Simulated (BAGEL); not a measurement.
**C3H4O (cyclopropanone) at PBE0/6-311+G(d,p) (density fitting with cc-pvqz-jkfit)**

Aim: the energy change on altering one bond length of C3H4O (cyclopropanone) at PBE0/6-311+G** (density fitting with cc-pvqz-jkfit), from 2 runs. 

The calculation is run with BAGEL 1.2.2.

2 further runs of the same task are left out: 2 set aside as unsound or not needed.

**Experimental background.**

From NIST CCCBDB, for the gas: dipole moment 2.67 D.

How close the calculation comes is told below.

**1. The system as given**

The species is C3H4O (8 atoms), meant as a singlet with charge 0. As SMILES, `O=C1CC1`. Geometry: relaxed at PBE0-D4/def2-TZVP.

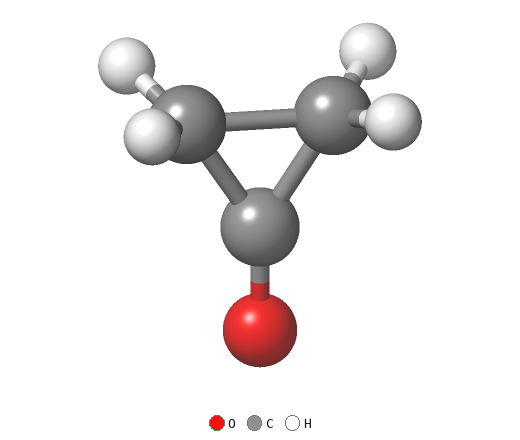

Viewed from a chosen angle; oxygen red, carbon grey, hydrogen white.

**2. The energy at PBE0/6-311+G(d,p) (density fitting with cc-pvqz-jkfit)**

Contents of input.json:

```json
{ "bagel" : [

{
  "title" : "molecule",
  "basis" : "6-311+gss.json",
  "df_basis" : "cc-pvqz-jkfit",
  "angstrom" : true,
  "geometry" : [
    { "atom" : "O", "xyz" : [   -1.866360,    0.508710,    0.864370 ] },
    { "atom" : "C", "xyz" : [   -0.817550,    0.222830,    0.378650 ] },
    { "atom" : "C", "xyz" : [    0.531030,    0.648400,    0.010540 ] },
    { "atom" : "C", "xyz" : [    0.011210,   -0.796200,   -0.261680 ] },
    { "atom" : "H", "xyz" : [    0.656030,    1.307070,   -0.842670 ] },
    { "atom" : "H", "xyz" : [    1.269970,    0.777560,    0.794590 ] },
    { "atom" : "H", "xyz" : [   -0.199200,   -1.069440,   -1.290510 ] },
    { "atom" : "H", "xyz" : [    0.414850,   -1.598930,    0.346710 ] }
  ]
},
{ "title" : "ks", "xc_func" : "pbe0" },
{ "title" : "print", "file" : "orbitals.molden", "orbitals" : true }

]}
```

The basis set 6-311+G** is read from a file made from the Basis Set Exchange's data (not shown).

Run with:

```console
$ BAGEL_NUM_THREADS=1 BAGEL input.json > input.out
```

The log of the run:

```text
* using 1 threads per process

  ===============================================================
  ===============================================================

  *** Geometry ***

  { "atom" : "O", "xyz" : [     -3.526909,      0.961323,      1.633423 ] },
  { "atom" : "C", "xyz" : [     -1.544946,      0.421088,      0.715545 ] },
  { "atom" : "C", "xyz" : [      1.003501,      1.225298,      0.019918 ] },
  { "atom" : "C", "xyz" : [      0.021184,     -1.504600,     -0.494504 ] },
  { "atom" : "H", "xyz" : [      1.239717,      2.470004,     -1.592416 ] },
  { "atom" : "H", "xyz" : [      2.399895,      1.469375,      1.501557 ] },
  { "atom" : "H", "xyz" : [     -0.376433,     -2.020949,     -2.438710 ] },
  { "atom" : "H", "xyz" : [      0.783953,     -3.021540,      0.655187 ] },

  Number of auxiliary basis functions:      628

  Since a DF basis is specified, we compute 2- and 3-index integrals:
    o Being stored without compression. Storage requirement is 0.063 GB

  Number of basis functions:      112
  Number of electrons      :       30

    * METHOD: MOLECULE                             0.39

  *** Kohn-Sham DFT ***

    * Removing 14993 points whose weight is below 1.00e-10
    * Grid points: 104255

  === Nuclear Repulsion ===
   109.3227153281

       - DIIS with orbital gradients will be used.

  === KS iteration (pbe0 / 6-311+gss.json) ===
      0       -147.28151407          0.18687315           0.40
      1       -154.03005734          0.14044028           0.38
      2       -131.03562653          0.22060966           0.38
      3       -179.97480304          0.14689924           0.39
      4       -186.23818762          0.09874445           0.39
      5       -190.23571101          0.06091136           0.38
      6       -188.96879892          0.08676194           0.38
      7       -180.31488622          0.10667771           0.38
      8       -190.94756806          0.04223965           0.39
      9       -191.57818739          0.01904879           0.38
     10       -191.67450962          0.01045570           0.38
     11       -191.71139820          0.00342894           0.38
     12       -191.71524709          0.00105052           0.40
     13       -191.71560460          0.00019914           0.38
     14       -191.71561614          0.00006442           0.38
     15       -191.71561748          0.00001727           0.38
     16       -191.71561758          0.00000576           0.38
     17       -191.71561759          0.00000069           0.38
     18       -191.71561759          0.00000077           0.38
     19       -191.71561759          0.00000019           0.38
     20       -191.71561759          0.00000010           0.38
     21       -191.71561759          0.00000003           0.38
     22       -191.71561759          0.00000001           0.38
     23       -191.71561759          0.00000000           0.38
    * SCF iteration converged.

    * Permanent dipole moment:
           (   -1.051898,     0.286716,     0.487158) a.u.

    * METHOD: KS                                   9.71

    * METHOD: PRINT                                0.02

  ===============================================================
```

Run time: 11 s. Hardware: 1 thread of Arm Neoverse V2, shared host; peak memory 0.55 GiB.

**3. The distorted shape at the same level**

Contents of input.json:

```json
{ "bagel": [

{
  "title": "molecule",
  "basis": "6-311+gss.json",
  "df_basis": "cc-pvqz-jkfit",
  "angstrom": "true",
  "geometry": [
    { "atom": "O", "xyz": [      -3.124900,       0.851757,       1.447219 ] },
    { "atom": "C", "xyz": [      -0.817550,       0.222830,       0.378650 ] },
    { "atom": "C", "xyz": [       0.531030,       0.648400,       0.010540 ] },
    { "atom": "C", "xyz": [       0.011210,      -0.796200,      -0.261680 ] },
    { "atom": "H", "xyz": [       0.656030,       1.307070,      -0.842670 ] },
    { "atom": "H", "xyz": [       1.269970,       0.777560,       0.794590 ] },
    { "atom": "H", "xyz": [      -0.199200,      -1.069440,      -1.290510 ] },
    { "atom": "H", "xyz": [       0.414850,      -1.598930,       0.346710 ] }
  ]
},

{
  "title": "ks",
  "xc_func": "pbe0"
},

{
  "title": "print",
  "file": "orbitals.molden",
  "orbitals": "true"
}

]}
```

The basis set 6-311+G** is read from a file made from the Basis Set Exchange's data (not shown).

Run with:

```console
$ BAGEL_NUM_THREADS=1 BAGEL input.json > input.out
```

The log of the run:

```text
* using 1 threads per process

  ===============================================================
  ===============================================================

  *** Geometry ***

  { "atom" : "O", "xyz" : [     -5.905205,      1.609587,      2.734848 ] },
  { "atom" : "C", "xyz" : [     -1.544946,      0.421088,      0.715545 ] },
  { "atom" : "C", "xyz" : [      1.003501,      1.225298,      0.019918 ] },
  { "atom" : "C", "xyz" : [      0.021184,     -1.504600,     -0.494504 ] },
  { "atom" : "H", "xyz" : [      1.239717,      2.470004,     -1.592416 ] },
  { "atom" : "H", "xyz" : [      2.399895,      1.469375,      1.501557 ] },
  { "atom" : "H", "xyz" : [     -0.376433,     -2.020949,     -2.438710 ] },
  { "atom" : "H", "xyz" : [      0.783953,     -3.021540,      0.655187 ] },

  Number of auxiliary basis functions:      628

  Since a DF basis is specified, we compute 2- and 3-index integrals:
    o Being stored without compression. Storage requirement is 0.063 GB

  Number of basis functions:      112
  Number of electrons      :       30

    * METHOD: MOLECULE                             0.45

  *** Kohn-Sham DFT ***

    * Removing 13665 points whose weight is below 1.00e-10
    * Grid points: 105583

  === Nuclear Repulsion ===
    89.1026875166

       - DIIS with orbital gradients will be used.

  === KS iteration (pbe0 / 6-311+gss.json) ===
      0       -157.04000293          0.18380693           0.48
      1       -159.40179739          0.13296623           0.46
      2       -167.42172776          0.16256391           0.46
      3       -185.69697750          0.10480703           0.46
      4       -184.61876418          0.10225182           0.46
      5       -184.63628815          0.09641351           0.46
      6       -187.97145991          0.07890089           0.46
      7       -184.87301080          0.04572759           0.45
      8       -184.15252788          0.08202297           0.45
      9       -188.09919964          0.06260501           0.45
     10       -188.34369660          0.06256497           0.45
     11       -188.31812206          0.06257565           0.45
     12       -188.34147781          0.06251891           0.46
     13       -175.31367726          0.06187613           0.46
     14       -178.28644792          0.11634145           0.46
     15       -178.67069719          0.11566332           0.45
     16       -183.13772697          0.09553848           0.48
     17       -183.40319497          0.09371972           0.51
     18       -171.11362184          0.17155369           0.46
     19       -167.83972372          0.13318863           0.46
     20       -189.66831946          0.05158704           0.46
     21       -190.71371133          0.03314654           0.46
     22       -190.32590782          0.04247589           0.46
     23       -190.26942607          0.04181270           0.46
     24       -190.88420825          0.03117403           0.46
     25       -190.76302406          0.03416312           0.47
     26       -190.80866410          0.03320474           0.46
     27       -190.93178691          0.03006098           0.46
     28       -191.34904105          0.00779615           0.46
     29       -191.36359328          0.00556731           0.45
     30       -191.37829569          0.00112989           0.45
     31       -191.37929741          0.00031835           0.45
     32       -191.37938741          0.00014004           0.45
     33       -191.37941272          0.00006488           0.46
     34       -191.37941675          0.00005531           0.46
     35       -191.37941826          0.00002336           0.46
     36       -191.37941846          0.00001448           0.46
     37       -191.37941869          0.00000270           0.47
     38       -191.37941870          0.00000135           0.46
     39       -191.37941870          0.00000065           0.46
     40       -191.37941870          0.00000031           0.46
     41       -191.37941870          0.00000018           0.45
     42       -191.37941870          0.00000026           0.45
     43       -191.37941870          0.00000009           0.45
     44       -191.37941870          0.00000006           0.45
     45       -191.37941870          0.00000005           0.46
     46       -191.37941870          0.00000003           0.46
     47       -191.37941870          0.00000001           0.46
    * SCF iteration converged.

    * Permanent dipole moment:
           (   -2.399898,     0.654137,     1.111447) a.u.

    * METHOD: KS                                  22.61

    * METHOD: PRINT                                0.02

  ===============================================================
```

Run time: 23 s. Hardware: 1 thread of Arm Neoverse V2, shared host; peak memory 0.55 GiB.

**4. Summary of results**

Level: PBE0/6-311+G** (density fitting with cc-pvqz-jkfit).

```
                                                         quantity          value
                                        first shape: total energy  -191.71562 Eh
                                       first shape: dipole moment         3.04 D
                                         first shape: HOMO energy       -7.02 eV
                                         first shape: LUMO energy       -1.01 eV
                                       first shape: HOMO–LUMO gap        6.01 eV
                                    distorted shape: total energy  -191.37942 Eh
                                   distorted shape: dipole moment         6.92 D
                                     distorted shape: HOMO energy       -7.28 eV
                                     distorted shape: LUMO energy       -4.21 eV
                                   distorted shape: HOMO–LUMO gap        3.07 eV
energy change with the O1–C2 bond stretched from 1.191 to 2.619 Å       9.148 eV
```

**Reading.** One bond (distorted shape) is far stretched, which a spin-restricted single reference describes badly; a broken-symmetry solution may lie lower. With the O1–C2 bond stretched from 1.191 to 2.619 Å the energy rises by 9.15 eV (211 kcal/mol). The first shape isn't relaxed at this level, so the change isn't measured from a minimum. A restricted reference can't describe the breaking bond well at this length. The measured dipole moment is 2.67 D (NIST CCCBDB); the computed value is 0.37 D (14 %) too high.
